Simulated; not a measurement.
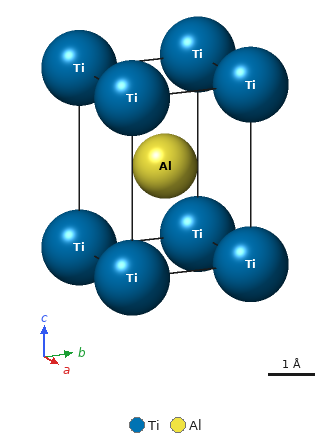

The input geometry (spheres-only view of the cell of the calculation, seen slightly off an axis). An atom can appear more than once, as a periodic image.

## Geometry relaxation, with input and output: TiAl (part 1 of 2)

System: TiAl (P4/mmm, 2 atoms in the cell).
Method: DFT LDA, scalar-relativistic, plane waves, PAW, PAW set soft_1, no spin polarisation.

The structure derives from an entry of the Crystallography Open Database.

**What the program printed**
```
Warning: [file] the record states the generating functional pbe (its physics header spells it `PBE`), which answers neither for hamiltonian.xc's functional nor for the lda family's — results may be inconsistent (PPs are generated against a specific XC)
Warning: [file] the record states the generating functional pbe (its physics header spells it `PBE`), which answers neither for hamiltonian.xc's functional nor for the lda family's — results may be inconsistent (PPs are generated against a specific XC)
Engine: dft, aarch64-unknown-linux-gnu
Pseudopotentials: kind: paw
Pseudopotential: Ti, paw, valence charge 12, recommended cutoff 420 eV (normal), [file]
Pseudopotential: Al, paw, valence charge 3, recommended cutoff 420 eV (normal), [file]
Functional definition: SPW92
  exchange = slater_x
  correlation = pw_c
Crystal: 2 atoms, lattice volume = 32.677 Å³
Basis set: ecut = 520 eV, 887 PW (Γ)
Bands: 12, of which v1, the nominal top of the filled ones, is band 8 counted from 1 (7 counted from 0)
Symmetry: 16 space group operations
Space group: P4/mmm (ITA 123), of the structure as read, at distance tolerance 3.2e-5 Å
k-points: 216 of 1960
Non-local potential: Ti, projectors of the file, l = 0: 3, l = 1: 2, l = 2: 3, l = 3: 1
Non-local potential: Al, projectors of the file, l = 0: 2, l = 1: 2, l = 2: 1
PAW form: soft (Blöchl's): semilocal exchange-correlation on the pseudo side does not see the compensation charge
PAW frozen core: Ti, regenerated for the run's functional, and the local potential with it (the file was generated under x = pbe(κ = 0.804, μ = 0.2195149727645171), c = pbe(β = 0.06672455060314922))
PAW frozen core: Al, regenerated for the run's functional, and the local potential with it (the file was generated under x = pbe(κ = 0.804, μ = 0.2195149727645171), c = pbe(β = 0.06672455060314922))
PAW one-centre angular grid: Ti, 590 points (default); XC on 64 Gauss nodes
PAW one-centre angular grid: Al, 110 points (default); XC on 64 Gauss nodes
Initial density: superposition of atomic densities (chi_scale 0.1, normalization cell, long waves kept (reshape's long-wave potential 0.00 eV rms))
Initial wavefunctions: pseudopotential atomic-orbital guess
Functional: x = slater, c = lda
SCF iter   1: F=—  HF=-2964.243761 eV  |F-HF|=—  |Δ(HF+E_count)|=         —  Δρ=4.28e-2  dr2=5.81e-1  ethr=3.10e-3  ⟨swp⟩=4.6  Hψ=13054  notcnv=0
preconditioner: auto → none  [metal: Δε(μ)=0.010 eV  Ē_g=5.408 eV  σ=0.100 eV  W_gap=0.05  n_scr=6 (ndim 8)  ℏωp=17.2 eV  f_vac=0.000  D(μ)=1.74/eV (n_scr^D=16)  sad-step TF]
SCF iter   2: F=—  HF=-2964.074263 eV  |F-HF|=—  |Δ(HF+E_count)|=   1.69e-1  Δρ=2.21e-2  dr2=1.98e-1  ethr=3.10e-3  ⟨swp⟩=2.0  Hψ=5200  notcnv=0  defer=43
SCF iter   3: F=—  HF=-2963.987829 eV  |F-HF|=—  |Δ(HF+E_count)|=   8.64e-2  Δρ=3.49e-3  dr2=7.31e-3  ethr=1.32e-3  ⟨swp⟩=2.0  Hψ=4221  notcnv=0  defer=45
SCF iter   4: F=—  HF=-2963.985838 eV  |F-HF|=—  |Δ(HF+E_count)|=   1.99e-3  Δρ=8.66e-4  dr2=3.10e-4  ethr=4.87e-5  ⟨swp⟩=2.2  Hψ=4563  notcnv=0  defer=40
SCF iter   5: F=—  HF=-2963.985743 eV  |F-HF|=—  |Δ(HF+E_count)|=   9.50e-5  Δρ=1.41e-4  dr2=6.14e-6  ethr=2.07e-6  ⟨swp⟩=2.4  Hψ=3409  notcnv=0  defer=39
SCF iter   6: F=—  HF=-2963.985739 eV  |F-HF|=—  |Δ(HF+E_count)|=   4.34e-6  Δρ=2.35e-5  dr2=1.07e-7  ethr=4.10e-8  ⟨swp⟩=2.1  Hψ=3385  notcnv=0  defer=39
SCF iter   7: F=-2963.985739 eV  HF=-2963.985739 eV  |F-HF|=2.96e-11  |Δ(HF+E_count)|=   2.49e-8  Δρ=1.82e-6  dr2=4.74e-10  ethr=6.67e-10  ⟨swp⟩=7.7  Hψ=14696  notcnv=0
SCF 1 converged in 7 iterations: F = -2963.985739 eV  dr2 = 4.74e-10
  greatest PAW one-centre occupation: 0.998 electrons in one spin orbital (limit 2), on the Ti atom at site 0 (counted from 0), in its partial waves of l = 0
relax step   1: F+E_penalty+E_count = -2963.98573854 eV  Δ(F+E_penalty+E_count) = +0.000e0 eV  max|allowed force component| = 2.465e-32 eV/Å  Δτ_max = 0.0000 Å  P = -7.383 GPa  Ω = 32.677 Å³  (7 SCF iters, dr2 threshold 1.00e-7 eV, accepted)
Crystal: 2 atoms, lattice volume = 29.250 Å³
Basis set: ecut = 520 eV, 799 PW (Γ)
Initial density: handed on by an earlier stage of this run
Initial wavefunctions: those handed on with the density
iter 1 solved again at ethr=4.69e-5 eV; its pass at ethr=3.10e-3 eV (dr2=7.04e-3 eV) is discarded
SCF iter   1: F=—  HF=-2964.015458 eV  |F-HF|=—  |Δ(HF+E_count)|=         —  Δρ=4.30e-3  dr2=7.12e-3  ethr=4.69e-5  ⟨swp⟩=1.0  Hψ=16684  notcnv=0
preconditioner: auto → none  [metal: Δε(μ)=0.014 eV  Ē_g=5.737 eV  σ=0.100 eV  W_gap=0.08  n_scr=6 (ndim 8)  ℏωp=18.2 eV  f_vac=0.000  D(μ)=1.59/eV (n_scr^D=14)]
SCF iter   2: F=—  HF=-2964.012272 eV  |F-HF|=—  |Δ(HF+E_count)|=   3.19e-3  Δρ=1.67e-3  dr2=4.59e-4  ethr=4.69e-5  ⟨swp⟩=2.0  Hψ=3369  notcnv=0
SCF iter   3: F=—  HF=-2964.012046 eV  |F-HF|=—  |Δ(HF+E_count)|=   2.27e-4  Δρ=4.80e-4  dr2=3.61e-5  ethr=3.06e-6  ⟨swp⟩=2.2  Hψ=3133  notcnv=0
SCF iter   4: F=—  HF=-2964.012033 eV  |F-HF|=—  |Δ(HF+E_count)|=   1.32e-5  Δρ=3.01e-5  dr2=2.52e-7  ethr=2.41e-7  ⟨swp⟩=2.0  Hψ=3346  notcnv=0
iter 5 did not close the SCF: its close was put off for the readings that it lacked (scf_convergence_deferred on its scf_iter line)
SCF iter   5: F=-2964.012033 eV  HF=-2964.012033 eV  |F-HF|=1.01e-8  |Δ(HF+E_count)|=   6.91e-8  Δρ=8.43e-6  dr2=1.76e-8  ethr=1.68e-9  ⟨swp⟩=2.5  Hψ=4125  notcnv=0
SCF iter   6: F=-2964.012033 eV  HF=-2964.012033 eV  |F-HF|=1.89e-10  |Δ(HF+E_count)|=   3.78e-9  Δρ=5.73e-7  dr2=1.67e-10  ethr=1.17e-10  ⟨swp⟩=4.3  Hψ=11617  notcnv=0
SCF 2 converged in 6 iterations: F = -2964.012033 eV  dr2 = 1.67e-10
relax step   2: F+E_penalty+E_count = -2964.01203261 eV  Δ(F+E_penalty+E_count) = -2.629e-2 eV  max|allowed force component| = 1.233e-32 eV/Å  Δτ_max = 0.0000 Å  P = +6.269 GPa  Ω = 29.250 Å³  energy of the carried Pulay correction = +2.875e-4 eV  (6 SCF iters, dr2 threshold 2.00e-7 eV, accepted)
Crystal: 2 atoms, lattice volume = 30.727 Å³
Basis set: ecut = 520 eV, 831 PW (Γ)
iter 1 solved again at ethr=1.01e-5 eV; its pass at ethr=3.10e-3 eV (dr2=1.51e-3 eV) is discarded
SCF iter   1: F=—  HF=-2964.037792 eV  |F-HF|=—  |Δ(HF+E_count)|=         —  Δρ=1.85e-3  dr2=1.48e-3  ethr=1.01e-5  ⟨swp⟩=1.0  Hψ=16504  notcnv=0
preconditioner: auto → none  [metal: Δε(μ)=0.021 eV  Ē_g=5.485 eV  σ=0.100 eV  W_gap=0.12  n_scr=6 (ndim 8)  ℏωp=17.7 eV  f_vac=0.000  D(μ)=1.68/eV (n_scr^D=16)]
SCF iter   2: F=—  HF=-2964.037150 eV  |F-HF|=—  |Δ(HF+E_count)|=   6.42e-4  Δρ=7.75e-4  dr2=1.02e-4  ethr=9.90e-6  ⟨swp⟩=2.0  Hψ=3332  notcnv=0
SCF iter   3: F=—  HF=-2964.037093 eV  |F-HF|=—  |Δ(HF+E_count)|=   5.72e-5  Δρ=2.12e-4  dr2=8.73e-6  ethr=6.83e-7  ⟨swp⟩=2.2  Hψ=3077  notcnv=0
iter 4 did not close the SCF: its close was put off for the readings that it lacked (scf_convergence_deferred on its scf_iter line)
SCF iter   4: F=-2964.037091 eV  HF=-2964.037091 eV  |F-HF|=1.67e-9  |Δ(HF+E_count)|=   2.08e-6  Δρ=1.37e-5  dr2=5.09e-8  ethr=5.82e-8  ⟨swp⟩=2.0  Hψ=3349  notcnv=0
iter 5 did not close the SCF: its close was put off for the readings that it lacked (scf_convergence_deferred on its scf_iter line)
SCF iter   5: F=-2964.037091 eV  HF=-2964.037091 eV  |F-HF|=1.67e-9  |Δ(HF+E_count)|=   1.14e-8  Δρ=3.45e-6  dr2=3.09e-9  ethr=3.40e-10  ⟨swp⟩=2.4  Hψ=4151  notcnv=0
SCF iter   6: F=-2964.037091 eV  HF=-2964.037091 eV  |F-HF|=4.91e-11  |Δ(HF+E_count)|=  7.22e-10  Δρ=3.19e-7  dr2=4.15e-11  ethr=2.06e-11  ⟨swp⟩=4.1  Hψ=11255  notcnv=0
SCF 3 converged in 6 iterations: F = -2964.037091 eV  dr2 = 4.15e-11
relax step   3: F+E_penalty+E_count = -2964.03709056 eV  Δ(F+E_penalty+E_count) = -2.506e-2 eV  max|allowed force component| = 0.000e0 eV/Å  Δτ_max = 0.0000 Å  P = -0.534 GPa  Ω = 30.727 Å³  energy of the carried Pulay correction = +1.597e-4 eV  (6 SCF iters, dr2 threshold 2.00e-7 eV, accepted)
Crystal: 2 atoms, lattice volume = 30.601 Å³
Basis set: ecut = 520 eV, 815 PW (Γ)
iter 1 solved again at ethr=9.58e-8 eV; its pass at ethr=3.10e-3 eV (dr2=1.44e-5 eV) is discarded
SCF iter   1: F=—  HF=-2964.037374 eV  |F-HF|=—  |Δ(HF+E_count)|=         —  Δρ=1.96e-4  dr2=1.81e-5  ethr=9.58e-8  ⟨swp⟩=2.3  Hψ=16379  notcnv=0
preconditioner: auto → none  [metal: Δε(μ)=0.017 eV  Ē_g=5.510 eV  σ=0.100 eV  W_gap=0.09  n_scr=6 (ndim 8)  ℏωp=17.8 eV  f_vac=0.000  D(μ)=1.66/eV (n_scr^D=14)]
SCF iter   2: F=—  HF=-2964.037367 eV  |F-HF|=—  |Δ(HF+E_count)|=   6.99e-6  Δρ=6.98e-5  dr2=7.29e-7  ethr=9.58e-8  ⟨swp⟩=2.0  Hψ=3409  notcnv=0
iter 3 did not close the SCF: its close was put off for the readings that it lacked (scf_convergence_deferred on its scf_iter line)
SCF iter   3: F=-2964.037367 eV  HF=-2964.037367 eV  |F-HF|=2.05e-8  |Δ(HF+E_count)|=   2.34e-7  Δρ=2.44e-5  dr2=8.42e-8  ethr=4.86e-9  ⟨swp⟩=2.3  Hψ=3271  notcnv=0
iter 4 did not close the SCF: its close was put off for the readings that it lacked (scf_convergence_deferred on its scf_iter line)
SCF iter   4: F=-2964.037367 eV  HF=-2964.037367 eV  |F-HF|=2.76e-10  |Δ(HF+E_count)|=   4.18e-9  Δρ=1.91e-6  dr2=9.96e-10  ethr=5.61e-10  ⟨swp⟩=2.0  Hψ=3290  notcnv=0
iter 5 did not close the SCF: its close was put off for the readings that it lacked (scf_convergence_deferred on its scf_iter line)
SCF iter   5: F=-2964.037367 eV  HF=-2964.037367 eV  |F-HF|=2.27e-11  |Δ(HF+E_count)|=  4.55e-12  Δρ=3.01e-7  dr2=1.64e-11  ethr=6.64e-12  ⟨swp⟩=2.3  Hψ=3568  notcnv=0
SCF iter   6: F=-2964.037367 eV  HF=-2964.037367 eV  |F-HF|=9.09e-13  |Δ(HF+E_count)|=  9.09e-12  Δρ=2.65e-8  dr2=1.70e-13  ethr=1.00e-12  ⟨swp⟩=3.4  Hψ=9455  notcnv=0
SCF 4 converged in 6 iterations: F = -2964.037367 eV  dr2 = 1.70e-13
relax step   4: F+E_penalty+E_count = -2964.03736701 eV  Δ(F+E_penalty+E_count) = -2.765e-4 eV  max|allowed force component| = 1.233e-32 eV/Å  Δτ_max = 0.0000 Å  P = -0.016 GPa  Ω = 30.601 Å³  energy of the carried Pulay correction = +1.702e-4 eV  (6 SCF iters, dr2 threshold 2.00e-7 eV, accepted)
Crystal: 2 atoms, lattice volume = 30.596 Å³
iter 1 solved again at ethr=4.08e-9 eV; its pass at ethr=3.10e-3 eV (dr2=6.12e-7 eV) is discarded
SCF iter   1: F=—  HF=-2964.037377 eV  |F-HF|=—  |Δ(HF+E_count)|=         —  Δρ=5.12e-5  dr2=9.33e-7  ethr=4.08e-9  ⟨swp⟩=2.0  Hψ=15910  notcnv=0
preconditioner: auto → none  [metal: Δε(μ)=0.015 eV  Ē_g=5.511 eV  σ=0.100 eV  W_gap=0.08  n_scr=6 (ndim 8)  ℏωp=17.8 eV  f_vac=0.000  D(μ)=1.66/eV (n_scr^D=14)]
SCF iter   2: F=—  HF=-2964.037376 eV  |F-HF|=—  |Δ(HF+E_count)|=   2.57e-7  Δρ=1.79e-5  dr2=3.99e-8  ethr=4.08e-9  ⟨swp⟩=2.0  Hψ=3372  notcnv=0
iter 3 did not close the SCF: its close was put off for the readings that it lacked (scf_convergence_deferred on its scf_iter line)
SCF iter   3: F=-2964.037376 eV  HF=-2964.037376 eV  |F-HF|=9.29e-10  |Δ(HF+E_count)|=   3.11e-9  Δρ=7.35e-6  dr2=6.65e-9  ethr=2.66e-10  ⟨swp⟩=1.1  Hψ=2710  notcnv=0
iter 4 did not close the SCF: its close was put off for the readings that it lacked (scf_convergence_deferred on its scf_iter line)
SCF iter   4: F=-2964.037376 eV  HF=-2964.037376 eV  |F-HF|=4.32e-11  |Δ(HF+E_count)|=   1.31e-9  Δρ=6.17e-7  dr2=6.74e-11  ethr=4.43e-11  ⟨swp⟩=1.3  Hψ=2817  notcnv=0
iter 5 did not close the SCF: its close was put off for the readings that it lacked (scf_convergence_deferred on its scf_iter line)
SCF iter   5: F=-2964.037376 eV  HF=-2964.037376 eV  |F-HF|=4.55e-13  |Δ(HF+E_count)|=  1.41e-11  Δρ=8.63e-8  dr2=1.40e-12  ethr=1.00e-12  ⟨swp⟩=2.3  Hψ=3689  notcnv=0
SCF iter   6: F=-2964.037376 eV  HF=-2964.037376 eV  |F-HF|=0.00e0  |Δ(HF+E_count)|=    0.00e0  Δρ=8.98e-9  dr2=1.13e-14  ethr=1.00e-12  ⟨swp⟩=3.0  Hψ=8390  notcnv=0
SCF 5 converged in 6 iterations: F = -2964.037376 eV  dr2 = 1.13e-14
relax step   5: F+E_penalty+E_count = -2964.03737648 eV  Δ(F+E_penalty+E_count) = -9.474e-6 eV  max|allowed force component| = 1.233e-32 eV/Å  Δτ_max = 0.0000 Å  P = +0.004 GPa  Ω = 30.596 Å³  energy of the carried Pulay correction = +1.706e-4 eV  (6 SCF iters, accepted)
Initial wavefunctions: pseudopotential atomic-orbital guess (no wavefunctions were taken with the density)
iter 1 solved again at ethr=8.35e-9 eV; its pass at ethr=3.10e-3 eV (dr2=1.25e-6 eV) is discarded
SCF iter   1: F=—  HF=-2964.037212 eV  |F-HF|=—  |Δ(HF+E_count)|=         —  Δρ=4.10e-5  dr2=4.68e-8  ethr=8.35e-9  ⟨swp⟩=3.0  Hψ=20567  notcnv=0
SCF iter   2: F=—  HF=-2964.037212 eV  |F-HF|=—  |Δ(HF+E_count)|=   6.00e-8  Δρ=2.04e-5  dr2=1.15e-8  ethr=3.12e-10  ⟨swp⟩=1.0  Hψ=2592  notcnv=0
SCF iter   3: F=—  HF=-2964.037212 eV  |F-HF|=—  |Δ(HF+E_count)|=   2.08e-8  Δρ=6.07e-7  dr2=6.84e-11  ethr=7.66e-11  ⟨swp⟩=1.2  Hψ=2765  notcnv=0
iter 4 did not close the SCF: its close was put off for the readings that it lacked (scf_convergence_deferred on its scf_iter line)
SCF iter   4: F=-2964.037212 eV  HF=-2964.037212 eV  |F-HF|=9.09e-13  |Δ(HF+E_count)|=  2.05e-11  Δρ=1.41e-7  dr2=3.12e-12  ethr=1.00e-12  ⟨swp⟩=2.2  Hψ=3466  notcnv=0
iter 5 did not close the SCF: its close was put off for the readings that it lacked (scf_convergence_deferred on its scf_iter line)
SCF iter   5: F=-2964.037212 eV  HF=-2964.037212 eV  |F-HF|=4.55e-13  |Δ(HF+E_count)|=  4.55e-13  Δρ=2.60e-8  dr2=7.35e-14  ethr=1.00e-12  ⟨swp⟩=1.0  Hψ=2592  notcnv=0
iter 6 did not close the SCF: its close was put off for the readings that it lacked (scf_convergence_deferred on its scf_iter line)
SCF iter   6: F=-2964.037212 eV  HF=-2964.037212 eV  |F-HF|=9.09e-13  |Δ(HF+E_count)|=  9.09e-13  Δρ=4.39e-9  dr2=1.55e-15  ethr=1.00e-12  ⟨swp⟩=1.0  Hψ=2592  notcnv=0
iter 7 did not close the SCF: its close was put off for the readings that it lacked (scf_convergence_deferred on its scf_iter line)
SCF iter   7: F=-2964.037212 eV  HF=-2964.037212 eV  |F-HF|=9.09e-13  |Δ(HF+E_count)|=  9.09e-13  Δρ=3.46e-10  dr2=6.56e-17  ethr=1.00e-12  ⟨swp⟩=1.0  Hψ=2592  notcnv=0
SCF iter   8: F=-2964.037212 eV  HF=-2964.037212 eV  |F-HF|=0.00e0  |Δ(HF+E_count)|=    0.00e0  Δρ=5.60e-11  dr2=8.96e-19  ethr=1.00e-12  ⟨swp⟩=1.1  Hψ=6081  notcnv=0
SCF 6 converged in 8 iterations: F = -2964.037212 eV  dr2 = 8.96e-19
relax step   6: F+E_penalty+E_count = -2964.03721175 eV  Δ(F+E_penalty+E_count) = +1.647e-4 eV  max|allowed force component| = 1.233e-32 eV/Å  Δτ_max = 0.0000 Å  P = +0.004 GPa  Ω = 30.596 Å³  stress off target by 1.34e-2 GPa  SCF on the basis re-selected at this cell (its energy is not comparable with the rows above)  (8 SCF iters)
```

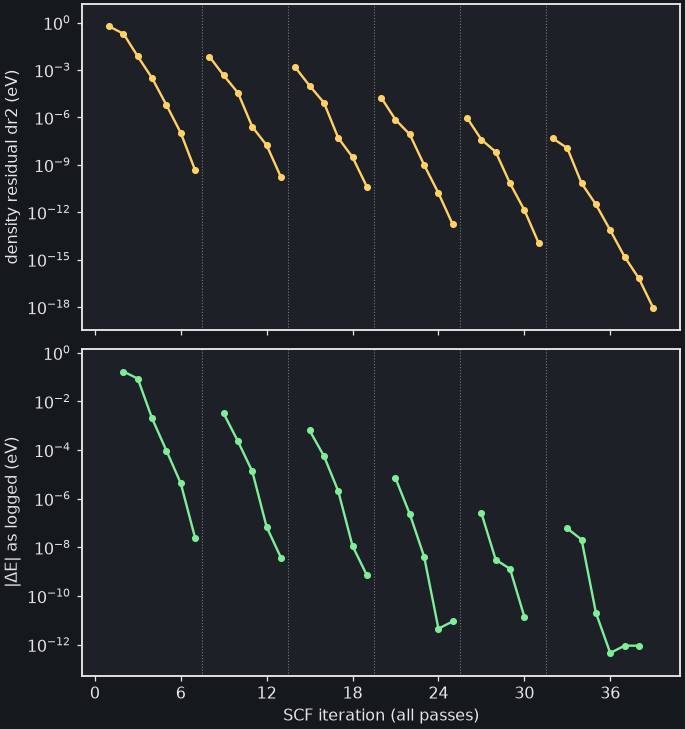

Convergence of the self-consistent field: density residual dr2 and size of the energy change against the SCF iteration. The dotted lines part the SCF passes of the relaxation: geometry steps, rejected trials and re-solves on a re-selected basis. The 6 passes take 6 to 8 iterations each, 39 in all.

Cost: the LDA cell relaxation behind this (2 atoms in its input) took 36 s of wall time on 2 threads of Arm Neoverse N1, with a peak memory of 0.4 GiB. The command was `dft run input.yaml --threads 2 --pin off --max-ram 4096MiB --backend cpu --events-out ev --progress --plain --runs-dir out`. The host was shared with other jobs. The program was a development build.
